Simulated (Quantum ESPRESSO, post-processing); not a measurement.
# Au(100) under a row of overlayers, part 2 of 2

Which overlayers raise and which lower the work function of Au(100), and does electronegativity predict it?

Quantum ESPRESSO 7.5; plane-wave DFT, PBEsol, GBRV ultrasoft pseudopotentials.

So far. Step 8 (Projected density of states, Li overlayer): The atomic orbitals miss 0.1 % of the occupied states; for empty states the projections can miss much more. Step 9 (Relaxation with pw.x, Na overlayer): The relaxation lowers the energy by 10 meV an atom. On the free atoms the largest force ends at 0.018 eV/Å.

**10. Self-consistent run, Na overlayer**

Level of this step: plane-wave DFT, PBEsol, GBRV ultrasoft pseudopotentials (Quantum ESPRESSO 7.5).

Na.esm.in

```
&control
  prefix = 'Na.esm'
  outdir = './out'
  pseudo_dir = './pseudo'
  calculation = 'scf'
  tprnfor = .true.
/
&system
  ibrav = 0
  nat = 6
  ntyp = 2
  ecutwfc = 40
  ecutrho = 200
  occupations = 'smearing'
  smearing = 'mv'
  degauss = 0.02
  assume_isolated = 'esm'
  esm_bc = 'bc1'
/
&electrons
  conv_thr = 1e-07
  mixing_beta = 0.4
  electron_maxstep = 120
  mixing_mode = 'local-TF'
/
ATOMIC_SPECIES
  Au  196.9666  au_pbesol_v1.uspp.F.UPF
  Na  22.9898  na_pbesol_v1.5.uspp.F.UPF
CELL_PARAMETERS angstrom
  2.88499566724111 0.00000000000000 0.00000000000000
  0.00000000000000 2.88499566724111 0.00000000000000
  0.00000000000000 0.00000000000000 27.16000000000000
ATOMIC_POSITIONS crystal
  Au  0.000000000000 0.000000000000 -0.207154359900
  Au  0.500000000000 0.500000000000 -0.132043903400
  Au  0.000000000000 0.000000000000 -0.056933446800
  Au  0.500000000000 0.500000000000 0.022006318300
  Au  0.000000000000 0.000000000000 0.101633939600
  Na  0.000000000000 0.000000000000 0.207154359900
K_POINTS automatic
  8 8 1 0 0 0
```

The run is started by

```
> OMP_NUM_THREADS=1 mpirun -n 4 pw.x -nk 4 -in Na.esm.in > Na.esm.out
```

Run time: 69 s. Hardware: 4 MPI ranks of Arm Neoverse V2, shared host; peak memory 0.93 GiB.

Read from the output:

| Quantity | Value |
| --- | --- |
| free energy | -9099.7811 eV |
| Fermi energy | -4.295 eV |
| vacuum line at the lower end of the cell, over the Fermi level | 5.125 eV |
| vacuum line at the upper end of the cell, over the Fermi level | 3.466 eV |

Electrostatic potential energy of an electron; zero at the Fermi level. The potential energy, planar mean by z:

```csv
z (Å),"potential energy, planar mean (eV)"
-12.5,5.12
-10.0,5.12
-7.5,4.83
-5.0,-1.74
-2.5,-1.32
0.0,-1.82
2.5,-1.53
5.0,3.04
7.5,2.69
10.0,3.46
12.5,3.47
```

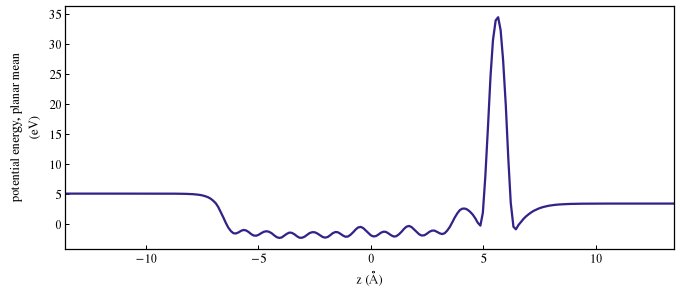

Potential energy, planar mean against z.

The covered face stands at 3.47 eV against 5.23 eV when clean.

Inside the slab this potential holds the local part of the pseudopotentials, which can be repulsive at the nuclei; only its value in the vacuum has a meaning of its own.

**11. Projected density of states, Na overlayer**

Na.pdos.in

```
&projwfc
  prefix = 'Na.esm'
  outdir = './out'
  filpdos = 'Na.pdos'
  Emin = -12.296
  Emax = -0.295
  DeltaE = 0.1
  ngauss = 0
  degauss = 0.01
/
```

The run is started by

```
> OMP_NUM_THREADS=1 mpirun -n 4 projwfc.x -in Na.pdos.in > Na.pdos.out
```

Run time: 1.2 s. Hardware: 4 MPI ranks; peak memory 0.14 GiB; 4.6 s of CPU time.

Numbers from this step:

| Item | Value |
| --- | --- |
| spilling of the projection | 9.00e-4 |

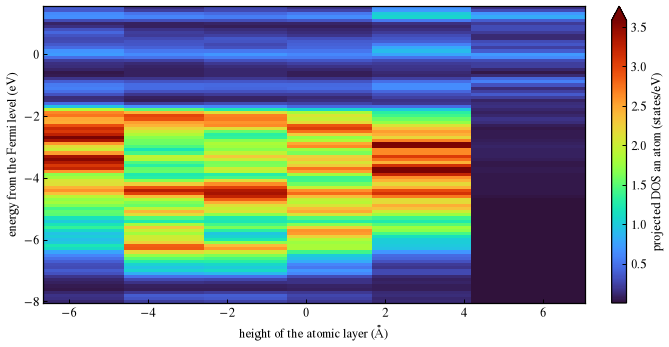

Projected DOS an atom over height of the atomic layer and energy from the Fermi level. Columns are the atomic layers from the bottom up.

The atomic orbitals miss 0.1 % of the occupied states; for empty states the projections can miss much more.

**12. Relaxation with pw.x, Mg overlayer**

Level of this step: plane-wave DFT, PBE, GBRV ultrasoft pseudopotentials (Quantum ESPRESSO 7.5).

System of this step: Au(100), 5 layers, one monolayer of Mg on top sites. The cell holds 6 atoms: 5 Au and 1 Mg. Its edges and angles: a = 2.885 Å, b = 2.885 Å, c = 27.160 Å, α = 90.0°, β = 90.0°, γ = 90.0°. It derives from Au. Vacuum lies along c.

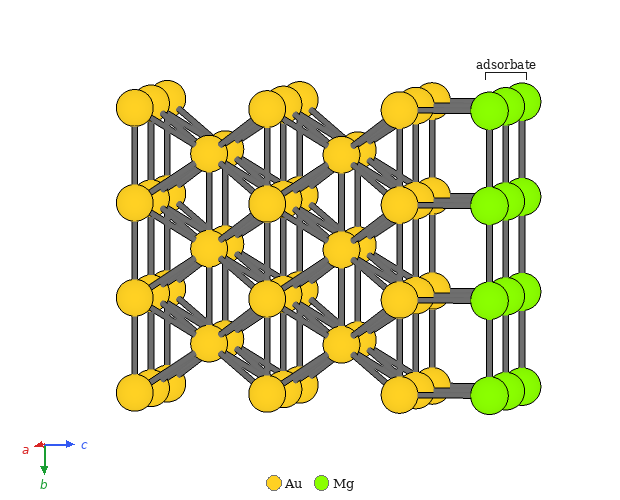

The cell of this step (gold yellow, magnesium green). 2×3×1 cells are drawn. Some periodic images of atoms are drawn too.

Mg.relax.in

```
&control
  prefix = 'Mg.relax'
  outdir = './out'
  pseudo_dir = './pseudo'
  nstep = 40
  forc_conv_thr = 0.001
  calculation = 'relax'
/
&system
  ibrav = 0
  nat = 6
  ntyp = 2
  ecutwfc = 40
  ecutrho = 200
  occupations = 'smearing'
  smearing = 'mv'
  degauss = 0.02
/
&electrons
  conv_thr = 1e-07
  mixing_beta = 0.4
  electron_maxstep = 120
  mixing_mode = 'local-TF'
/
&ions
/
ATOMIC_SPECIES
  Au  196.9666  au_pbe_v1.uspp.F.UPF
  Mg  24.3050  mg_pbe_v1.4.uspp.F.UPF
CELL_PARAMETERS angstrom
  2.88499566724111 0.00000000000000 0.00000000000000
  0.00000000000000 2.88499566724111 0.00000000000000
  0.00000000000000 0.00000000000000 27.16000000000000
ATOMIC_POSITIONS crystal
  Au  0.000000000000 0.000000000000 0.305596465390 0 0 0
  Au  0.500000000000 0.500000000000 0.380706921944 0 0 0
  Au  0.000000000000 0.000000000000 0.455817378498 0 0 0
  Au  0.500000000000 0.500000000000 0.530927835052
  Au  0.000000000000 0.000000000000 0.606038291605
  Mg  0.000000000000 0.000000000000 0.708026509573
K_POINTS automatic
  8 8 1 0 0 0
```

The run is started by

```
> OMP_NUM_THREADS=1 mpirun -n 4 pw.x -nk 4 -in Mg.relax.in > Mg.relax.out
```

Elapsed: 7 min, on 4 MPI ranks; peak memory 0.94 GiB; 28 min of CPU time.

Step by step:

```
step  energy less that of the first step (eV)  largest force (eV/Å)
   1                                   0.0000                0.7520
   2                                  -0.0115                0.6362
   3                                  -0.0220                0.5318
   4                                  -0.0343                0.3764
   5                                  -0.0456                0.2105
   6                                  -0.0497                0.2253
   7                                  -0.0520                0.2277
   8                                  -0.0557                0.2441
   9                                  -0.0608                0.2428
  10                                  -0.0663                0.2092
  11                                  -0.0690                0.1934
  12                                  -0.0713                0.2237
  13                                  -0.0742                0.2125
  14                                  -0.0780                0.1310
  15                                  -0.0792                0.0523
  16                                  -0.0795                0.0149
```

The atoms that moved most (Å):

```csv
atom,dx,dy,dz,length
Au5,0.000,0.000,0.283,0.283
Mg6,0.000,0.000,0.191,0.191
Au4,0.000,0.000,0.125,0.125
```

Final coordinates:

```cif
data_structure
_symmetry_space_group_name_H-M 'P 1'
_symmetry_Int_Tables_number 1
_cell_length_a 2.8850
_cell_length_b 2.8850
_cell_length_c 27.1600
_cell_angle_alpha 90.000
_cell_angle_beta 90.000
_cell_angle_gamma 90.000
_cell_volume 226.06
loop_
_atom_site_label
_atom_site_type_symbol
_atom_site_fract_x
_atom_site_fract_y
_atom_site_fract_z
_atom_site_occupancy
Au1 Au 0.00000 0.00000 0.30560 1
Au2 Au 0.50000 0.50000 0.38071 1
Au3 Au 0.00000 0.00000 0.45582 1
Au4 Au 0.50000 0.50000 0.53553 1
Au5 Au 0.00000 0.00000 0.61644 1
Mg6 Mg 0.00000 0.00000 0.71504 1
```

The relaxation lowers the energy by 13 meV an atom. On the free atoms the largest force ends at 0.015 eV/Å.

Read from the output:

- free energy: -9526.6165 eV
- Fermi energy: 4.039 eV

**13. SCF with pw.x, Mg overlayer, with startingpot = atomic**

Level of this step: plane-wave DFT, PBEsol, GBRV ultrasoft pseudopotentials (Quantum ESPRESSO 7.5).

Mg.esm.try.in

```
&control
  prefix = 'Mg.esm'
  outdir = './out'
  pseudo_dir = './pseudo'
  calculation = 'scf'
  tprnfor = .true.
/
&system
  ibrav = 0
  nat = 6
  ntyp = 2
  ecutwfc = 40
  ecutrho = 200
  occupations = 'smearing'
  smearing = 'mv'
  degauss = 0.02
  assume_isolated = 'esm'
  esm_bc = 'bc1'
/
&electrons
  conv_thr = 1e-07
  mixing_beta = 0.4
  electron_maxstep = 120
  mixing_mode = 'local-TF'
/
ATOMIC_SPECIES
  Au  196.9666  au_pbesol_v1.uspp.F.UPF
  Mg  24.3050  mg_pbesol_v1.4.uspp.F.UPF
CELL_PARAMETERS angstrom
  2.88499566724111 0.00000000000000 0.00000000000000
  0.00000000000000 2.88499566724111 0.00000000000000
  0.00000000000000 0.00000000000000 27.16000000000000
ATOMIC_POSITIONS crystal
  Au  0.000000000000 0.000000000000 -0.204723228700
  Au  0.500000000000 0.500000000000 -0.129612772200
  Au  0.000000000000 0.000000000000 -0.054502315600
  Au  0.500000000000 0.500000000000 0.025205804000
  Au  0.000000000000 0.000000000000 0.106122654200
  Mg  0.000000000000 0.000000000000 0.204723228700
K_POINTS automatic
  8 8 1 0 0 0
```

The run is started by

```
> OMP_NUM_THREADS=1 mpirun -n 4 pw.x -nk 4 -in Mg.esm.try.in > Mg.esm.try.out
```

Run time: 4.5 min. Hardware: 4 MPI ranks; peak memory 0.73 GiB.

This try failed: “c_bands (1): too many bands are not converged”.

The message: “c_bands (1): too many bands are not converged”. The message is a late symptom: the SCF loop had diverged, with an estimated accuracy of 9.98e+03 Ry in its last cycle.

**14. Self-consistent run, Mg overlayer**

A plain periodic run, loosely converged, makes a sound starting density. Its levels are not used.

Mg.esm.pre.in is the input of step 13 with these lines changed:

```diff
@@ -1,3 +1,3 @@
 &control
-  prefix = 'Mg.esm'
+  prefix = 'Mg.esm.pre'
   outdir = './out'
@@ -16,7 +16,5 @@
   degauss = 0.02
-  assume_isolated = 'esm'
-  esm_bc = 'bc1'
 /
 &electrons
-  conv_thr = 1e-07
+  conv_thr = 1e-05
   mixing_beta = 0.4
```

The run is started by

```
> OMP_NUM_THREADS=1 mpirun -n 4 pw.x -nk 4 -in Mg.esm.pre.in > Mg.esm.pre.out
```

Elapsed: 47 s, on 4 MPI ranks; peak memory 0.57 GiB; 3.1 min of CPU time.

This step gave:

| Item | Value |
| --- | --- |
| free energy | -9507.2699 eV |
| Fermi energy | 3.901 eV |

**15. Self-consistent run, Mg overlayer**

The run with open boundaries is repeated, now from the density of the periodic run.

Mg.esm.in is the input of step 14 with these lines changed:

```diff
@@ -1,3 +1,3 @@
 &control
-  prefix = 'Mg.esm.pre'
+  prefix = 'Mg.esm'
   outdir = './out'
@@ -16,5 +16,7 @@
   degauss = 0.02
+  assume_isolated = 'esm'
+  esm_bc = 'bc1'
 /
 &electrons
-  conv_thr = 1e-05
+  conv_thr = 1e-07
   mixing_beta = 0.4
@@ -22,2 +24,3 @@
   mixing_mode = 'local-TF'
+  startingpot = 'file'
 /
```

The run is started by

```
> cp -r out/Mg.esm.pre.save out/Mg.esm.save
> OMP_NUM_THREADS=1 mpirun -n 4 pw.x -nk 4 -in Mg.esm.in > Mg.esm.out
```

Elapsed: 74 s, on 4 MPI ranks; peak memory 0.69 GiB.

Numbers from this step:

| Property | Result |
| --- | --- |
| free energy | -9507.2671 eV |
| Fermi energy | -4.629 eV |
| vacuum line at the lower end of the cell, over the Fermi level | 5.259 eV |
| vacuum line at the upper end of the cell, over the Fermi level | 4.000 eV |

The potential energy, planar mean oscillates, so the rows of the table below give means over windows of 2.5 Å about each position, cut where the curve ends. Its maxima inside the range that stand out by 2 % of the span (Å: eV): -5.5: -0.813, -4.5: -1.05, -3.5: -1.27, -2.5: -1.18, -1.5: -1.18, -0.3: -0.192, 0.7: -1.09, 1.8: 0.0503, 2.9: -0.996, 4.2: 2.36. Its minima: -6.0: -1.40, -5.1: -1.77, -4.0: -2.15, -3.1: -2.16, -1.9: -2.09, -1.0: -1.96, 0.2: -1.88, 1.1: -1.89, 2.4: -1.78, 3.3: -1.55, 5.5: -12.0.

Electrostatic potential energy of an electron; zero at the Fermi level. Potential energy, planar mean against z; means over each step:

```csv
z (Å),"potential energy, planar mean (eV)"
-12.5,5.26
-10.0,5.26
-7.5,4.18
-5.0,-1.39
-2.5,-1.61
0.0,-1.31
2.5,-1.000
5.0,-3.77
7.5,2.70
10.0,4.00
12.5,4.00
```

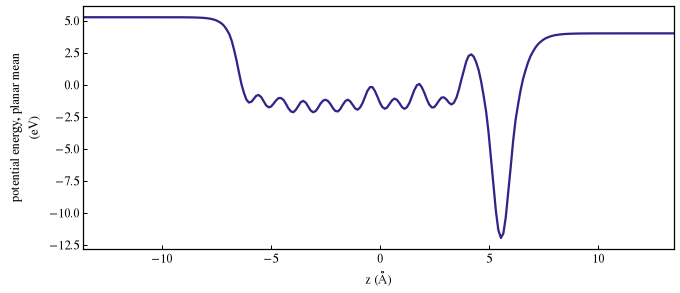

Potential energy, planar mean against z.

The covered face stands at 4.00 eV against 5.23 eV when clean.

Inside the slab this potential holds the local part of the pseudopotentials, which can be repulsive at the nuclei; only its value in the vacuum has a meaning of its own.

**16. Projections on atomic orbitals, Mg overlayer**

Mg.pdos.in

```
&projwfc
  prefix = 'Mg.esm'
  outdir = './out'
  filpdos = 'Mg.pdos'
  Emin = -12.629
  Emax = -0.629
  DeltaE = 0.1
  ngauss = 0
  degauss = 0.01
/
```

The run is started by

```
> OMP_NUM_THREADS=1 mpirun -n 4 projwfc.x -in Mg.pdos.in > Mg.pdos.out
```

Run time: 1.2 s. Hardware: 4 MPI ranks; peak memory 0.14 GiB.

Read from the output:

```
spilling of the projection : 0.004
```

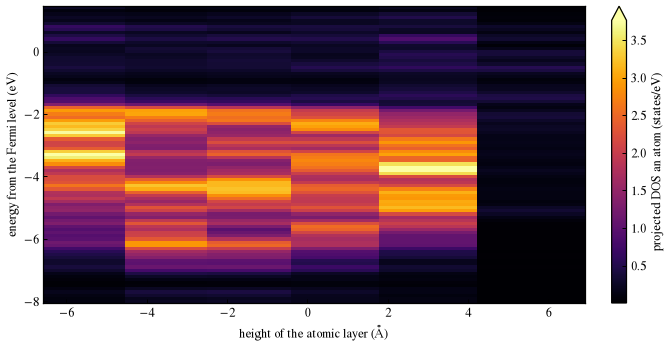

Projected DOS an atom over height of the atomic layer and energy from the Fermi level. Columns are the atomic layers from the bottom up.

The atomic orbitals miss 0.4 % of the occupied states; for empty states the projections can miss much more.

**17. Relaxation with pw.x, Al overlayer**

Level of this step: plane-wave DFT, PBE, GBRV ultrasoft pseudopotentials (Quantum ESPRESSO 7.5).

System of this step: Au(100), 5 layers, one monolayer of Al on top sites. The cell holds 6 atoms: 5 Au and 1 Al. Its edges and angles: a = 2.885 Å, b = 2.885 Å, c = 27.160 Å, α = 90.0°, β = 90.0°, γ = 90.0°. It derives from Au. Vacuum lies along c.

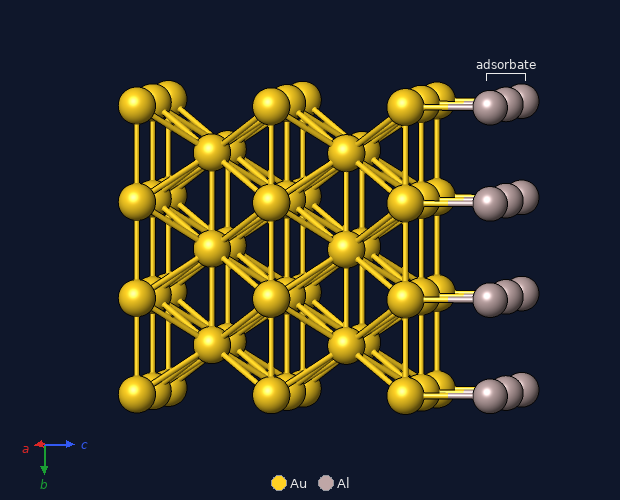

The cell of this step (gold yellow, aluminium light grey). 2×3×1 cells are drawn. Some periodic images of atoms are drawn too.

Al.relax.in

```
&control
  prefix = 'Al.relax'
  outdir = './out'
  pseudo_dir = './pseudo'
  nstep = 40
  forc_conv_thr = 0.001
  calculation = 'relax'
/
&system
  ibrav = 0
  nat = 6
  ntyp = 2
  ecutwfc = 40
  ecutrho = 200
  occupations = 'smearing'
  smearing = 'mv'
  degauss = 0.02
/
&electrons
  conv_thr = 1e-07
  mixing_beta = 0.4
  electron_maxstep = 120
  mixing_mode = 'local-TF'
/
&ions
/
ATOMIC_SPECIES
  Au  196.9666  au_pbe_v1.uspp.F.UPF
  Al  26.9815  al_pbe_v1.uspp.F.UPF
CELL_PARAMETERS angstrom
  2.88499566724111 0.00000000000000 0.00000000000000
  0.00000000000000 2.88499566724111 0.00000000000000
  0.00000000000000 0.00000000000000 27.16000000000000
ATOMIC_POSITIONS crystal
  Au  0.000000000000 0.000000000000 0.305596465390 0 0 0
  Au  0.500000000000 0.500000000000 0.380706921944 0 0 0
  Au  0.000000000000 0.000000000000 0.455817378498 0 0 0
  Au  0.500000000000 0.500000000000 0.530927835052
  Au  0.000000000000 0.000000000000 0.606038291605
  Al  0.000000000000 0.000000000000 0.700662739323
K_POINTS automatic
  8 8 1 0 0 0
```

The run is started by

```
> OMP_NUM_THREADS=1 mpirun -n 4 pw.x -nk 4 -in Al.relax.in > Al.relax.out
```

It took 5.5 min on 4 MPI ranks; peak memory 0.91 GiB; 22 min of CPU time.

Step by step:

```csv
step,energy less that of the first step (eV),largest force (eV/Å)
1,0.0000,0.7704
2,-0.0118,0.6192
3,-0.0214,0.4642
4,-0.0306,0.2455
5,-0.0356,0.2499
6,-0.0379,0.2812
7,-0.0416,0.2937
8,-0.0475,0.2939
9,-0.0552,0.2705
10,-0.0636,0.2210
11,-0.0703,0.1316
12,-0.0716,0.1028
13,-0.0719,0.0944
14,-0.0727,0.0511
15,-0.0728,0.0275
16,-0.0729,0.0133
```

The atoms that moved most (Å):

```csv
atom,dx,dy,dz,length
Au5,0.000,0.000,0.270,0.270
Al6,0.000,0.000,0.218,0.218
Au4,0.000,0.000,0.107,0.107
```

The relaxed structure:

```xyz
6
Lattice="2.8850 0.0000 0.0000 0.0000 2.8850 0.0000 0.0000 0.0000 27.1600" Properties=species:S:1:pos:R:3
Au    0.0000    0.0000    8.3000
Au    1.4425    1.4425   10.3400
Au    0.0000    0.0000   12.3800
Au    1.4425    1.4425   14.5268
Au    0.0000    0.0000   16.7299
Al    0.0000    0.0000   19.2485
```

The relaxation lowers the energy by 12 meV an atom. On the free atoms the largest force ends at 0.013 eV/Å.

Numbers from this step:

| Property | Result |
| --- | --- |
| free energy | -7912.6511 eV |
| Fermi energy | 3.990 eV |

**18. Self-consistent run, Al overlayer**

Level of this step: plane-wave DFT, PBEsol, GBRV ultrasoft pseudopotentials (Quantum ESPRESSO 7.5).

Al.esm.in

```
&control
  prefix = 'Al.esm'
  outdir = './out'
  pseudo_dir = './pseudo'
  calculation = 'scf'
  tprnfor = .true.
/
&system
  ibrav = 0
  nat = 6
  ntyp = 2
  ecutwfc = 40
  ecutrho = 200
  occupations = 'smearing'
  smearing = 'mv'
  degauss = 0.02
  assume_isolated = 'esm'
  esm_bc = 'bc1'
/
&electrons
  conv_thr = 1e-07
  mixing_beta = 0.4
  electron_maxstep = 120
  mixing_mode = 'local-TF'
/
ATOMIC_SPECIES
  Au  196.9666  au_pbesol_v1.uspp.F.UPF
  Al  26.9815  al_pbesol_v1.uspp.F.UPF
CELL_PARAMETERS angstrom
  2.88499566724111 0.00000000000000 0.00000000000000
  0.00000000000000 2.88499566724111 0.00000000000000
  0.00000000000000 0.00000000000000 27.16000000000000
ATOMIC_POSITIONS crystal
  Au  0.000000000000 0.000000000000 -0.201555007850
  Au  0.500000000000 0.500000000000 -0.126444551350
  Au  0.000000000000 0.000000000000 -0.051334094750
  Au  0.500000000000 0.500000000000 0.027706974650
  Au  0.000000000000 0.000000000000 0.108822603250
  Al  0.000000000000 0.000000000000 0.201555007850
K_POINTS automatic
  8 8 1 0 0 0
```

The run is started by

```
> OMP_NUM_THREADS=1 mpirun -n 4 pw.x -nk 4 -in Al.esm.in > Al.esm.out
```

The job ended after 68 s (4 MPI ranks; peak memory 0.59 GiB).

Read from the output:

- free energy: -7895.4979 eV
- Fermi energy: -4.664 eV
- vacuum line at the lower end of the cell, over the Fermi level: 5.135 eV
- vacuum line at the upper end of the cell, over the Fermi level: 4.193 eV

The potential energy, planar mean oscillates, so the rows of the table below give means over windows of 2 Å about each position, cut where the curve ends. Its maxima inside the range that stand out by 2 % of the span (Å: eV): -5.4: -0.945, -4.5: -1.14, -3.4: -1.36, -2.4: -1.28, -1.4: -1.24, -0.3: -0.398, 0.8: -1.23, 1.8: -0.108, 2.9: -1.12, 4.2: 1.88. Its minima: -5.9: -1.52, -5.0: -1.89, -4.0: -2.22, -2.9: -2.24, -1.9: -2.16, -0.9: -2.04, 0.3: -2.01, 1.2: -2.00, 2.5: -1.99, 3.4: -1.70, 5.4: -11.2.

Electrostatic potential energy of an electron; zero at the Fermi level. The potential energy, planar mean by z; means over each step:

| z (Å) | potential energy, planar mean (eV) |
| --- | --- |
| -12 | 5.14 |
| -10 | 5.13 |
| -8 | 4.99 |
| -6 | 0.198 |
| -4 | -1.68 |
| -2 | -1.70 |
| 0 | -1.37 |
| 2 | -1.27 |
| 4 | -0.656 |
| 6 | -4.55 |
| 8 | 3.99 |
| 10 | 4.19 |
| 12 | 4.19 |

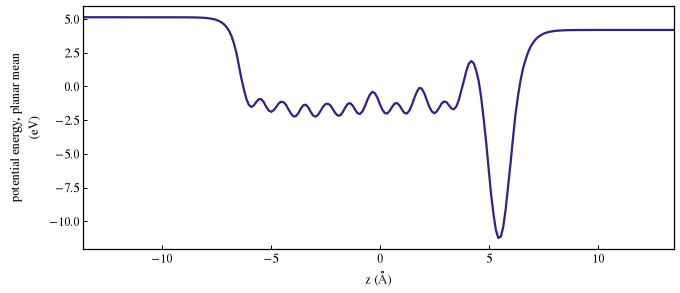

Potential energy, planar mean against z.

The covered face stands at 4.19 eV against 5.23 eV when clean.

Inside the slab this potential holds the local part of the pseudopotentials, which can be repulsive at the nuclei; only its value in the vacuum has a meaning of its own.

**19. Projections on atomic orbitals, Al overlayer**

Al.pdos.in

```
&projwfc
  prefix = 'Al.esm'
  outdir = './out'
  filpdos = 'Al.pdos'
  Emin = -12.664
  Emax = -0.664
  DeltaE = 0.1
  ngauss = 0
  degauss = 0.01
/
```

The run is started by

```
> OMP_NUM_THREADS=1 mpirun -n 4 projwfc.x -in Al.pdos.in > Al.pdos.out
```

It took 1.2 s on 4 MPI ranks; peak memory 0.14 GiB.

Numbers from this step:

- spilling of the projection: 0.0012

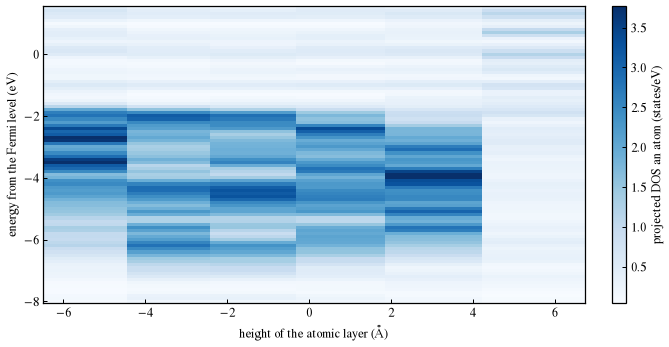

Projected DOS an atom over height of the atomic layer and energy from the Fermi level. Columns are the atomic layers from the bottom up.

The atomic orbitals miss 0.1 % of the occupied states; for empty states the projections can miss much more.

**20. The series side by side**

Against the clean face, with Pauling's electronegativity for orientation:

| overlayer | electronegativity | height over the top plane (Å) | change of work function (eV) |
| --- | --- | --- | --- |
| Li | 0.98 | 2.46 | -1.52 |
| Na | 0.93 | 2.87 | -1.77 |
| Mg | 1.31 | 2.68 | -1.23 |
| Al | 1.61 | 2.52 | -1.04 |

All levels:

| level | covered face (eV) | bare face (eV) | CPU time (s) |
| --- | --- | --- | --- |
| clean | 5.232 | 5.189 | 341 |
| Li | 3.713 | 5.111 | 877.9 |
| Na | 3.466 | 5.125 | 275.3 |
| Mg | 4 | 5.259 | 294.3 |
| Al | 4.193 | 5.135 | 269.8 |

**21. A check by hand**

Under Na the faces differ by -1.66 eV. By the Helmholtz relation p = −Δφ A/180.95 = +0.0763 e Å a cell, or +0.37 D.

**22. What came out**

```json
{
  "work function of the clean face": "5.23 eV",
  "change under Li": "-1.52 eV",
  "change under Na": "-1.77 eV",
  "change under Mg": "-1.23 eV",
  "change under Al": "-1.04 eV"
}
```

In words: On a clean face of 5.23 eV the changes run from -1.77 eV (Na) to -1.04 eV (Al) (PBEsol, GBRV ultrasoft). The changes follow electronegativity: the more electronegative the overlayer, the higher the work function. The bare face moves by 0.15 eV over the row; it should not move at all, so the changes above are uncertain by about as much. Full 1×1 monolayers on one site are model structures; at this coverage neighbours depolarise each other, and real layers may take other sites or reconstruct. The upper layers were relaxed under PBE at the tabulated lattice constant. Spin-orbit coupling is left out; depending on the atoms that carry the levels of interest, it can split and shift them by tenths of an eV to an eV or more.

Calculation against experiment:

| quantity | measured | PBEsol, GBRV ultrasoft, clean |
| --- | --- | --- |
| work function (clean (100) face, which reconstructs) (eV) | 5.22 | 5.23 (+0.01 eV) |

Measured values from arxiv:1702.08515 (2017).

How well it matches: The work function is off by +0.01 eV: good agreement. The grades are ours: good and fair within 3 and 7 % for the work function. Other measurements of the same face can differ from the value quoted by 0.1 to 0.2 eV.

[Logs are printed without paths, hosts, clocks, repeated set-up lines and the standing remarks that a program may print on its own settings, such as how far it seeks lower states.]

[Hosts, paths, dates, database ids (printed as entryN), source tags and the programs' standing remarks are cut or masked in the printed files.]

[Maps of the electrostatic potential energy from the unnamed code leave out the sawtooth potential of an applied field or a dipole correction, so their vacuum need not be flat; planar profiles and work functions include it.]
